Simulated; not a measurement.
## HfO2 (Fm-3m): least direct gap against volume

The cell of HfO2 (Fm-3m) is scaled evenly and the response computed anew at each volume, on one mesh. The atoms keep their fractional positions.

Symmetry: Fm-3m, No. 225, cubic system. Conventional cell: a = 5.115 Å, b = 5.115 Å, c = 5.115 Å, α = 90.00°, β = 90.00°, γ = 90.00°. Around Hf on site a lie 8 O at 2.21 Å. O on site c is surrounded by 4 Hf at 2.21 Å.

Method: PBE, independent particles, k-mesh 8×8×8 with interpolation inside its cells, Gaussian parameter 0.1 eV.

Launch of the response step: `dft run input.yaml --threads 4 --pin off --max-ram 8192MiB --backend cpu --events-out ev --progress --plain --runs-dir out`. The series took 39 s in all, on 4 threads of Arm Neoverse V2, with other jobs on the host.

```tsv
V/V₀	V (Å³, primitive cell)	least direct gap (eV)
0.94	31.45	3.8725
0.96	32.12	3.8215
0.98	32.79	3.7709
1.00	33.46	3.7204
1.02	34.13	3.6732
1.04	34.79	?
1.06	35.46	3.5749
```

For small changes the quantity should be close to linear in ln V.

Working, on the rows shown:

| x = ln(V/V₀) | y = least direct gap |
| --- | --- |
| -0.0618754 | 3.8725 |
| -0.040822 | 3.8215 |
| -0.0202027 | 3.7709 |
| 0 | 3.7204 |
| 0.0198026 | 3.6732 |
| 0.0582689 | 3.5749 |

Means: x̄ = -0.0074714, ȳ = 3.7389. Σ(x − x̄)(y − ȳ) = -0.02314, Σ(x − x̄)² = 0.009356. Slope = -0.02314 / 0.009356 = -2.474; intercept = ȳ − slope · x̄ = 3.7204. The line misses the rows shown by at most 0.0018 eV.

**Question.** Fill in the last column of the withheld row.

**Answer.** At x = 0.039221 the line gives y = 3.6234 eV. The run gave 3.6239 eV, so the interpolation is off by 0.0005 eV, 0.2 % of the range in the table.

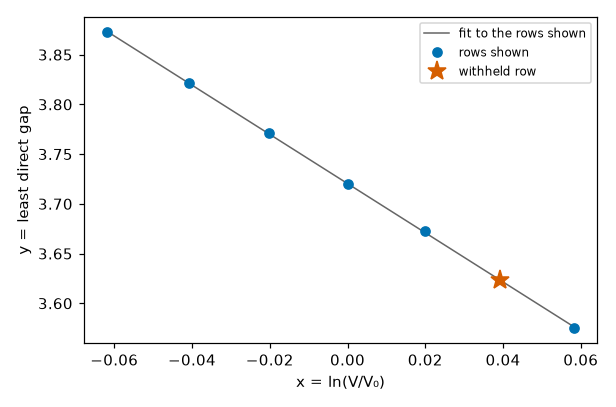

Between the rows on either side of x = 0 the slope is (3.6732 − 3.7709) / (0.019803 − (-0.020203)) = -2.442. That is a volume deformation potential of -2.4 eV: the least direct gap on this mesh widens by 24 meV for each per cent of compression. PBE gaps are as a rule too small. Spin-orbit coupling is left out.

[Logs are printed without paths, hosts, clocks, repeated set-up lines and the standing remarks that a program may print on its own settings, such as how far it seeks lower states.]
